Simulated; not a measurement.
# How CdF₂ absorbs light

CdF₂ (space group Fm3̄m, No. 225); a = 5.388 Å. The program computed the response with PBEsol, for independent particles, on a mesh of 12 × 12 × 12 k-points with the bands interpolated in between, with Gaussian lines of 0.17 eV full width. The curve follows from the dielectric function.

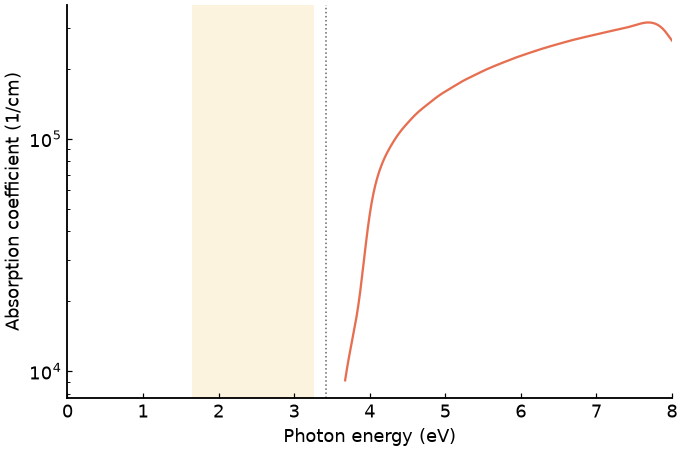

The dotted line marks the smallest vertical gap, 3.42 eV. The absorption curve is drawn from 3.7 eV on, since nearer the gap the width of the lines shapes it. At 4.5 eV the coefficient is 120000 per cm, so the intensity falls to 1/e within 85.8 nm. Visible light is shaded.

Excitons are missing, so measured absorption is stronger near its onset. Local fields are left out too. The smallest gap of all, 2.94 eV, is indirect; the weak absorption that sets in there needs phonons and is missing here. PBEsol as a rule gives too small gaps, so direct absorption probably starts at a higher energy in the real crystal.

The run (SCF, optical response and bands, PBEsol, CdF2, 3 atoms, k-mesh 7×7×7, cutoff 420 eV, dense mesh 12×12×12) took 6 s on 4 threads of Intel Xeon Platinum 8488C (Sapphire Rapids), shared host.
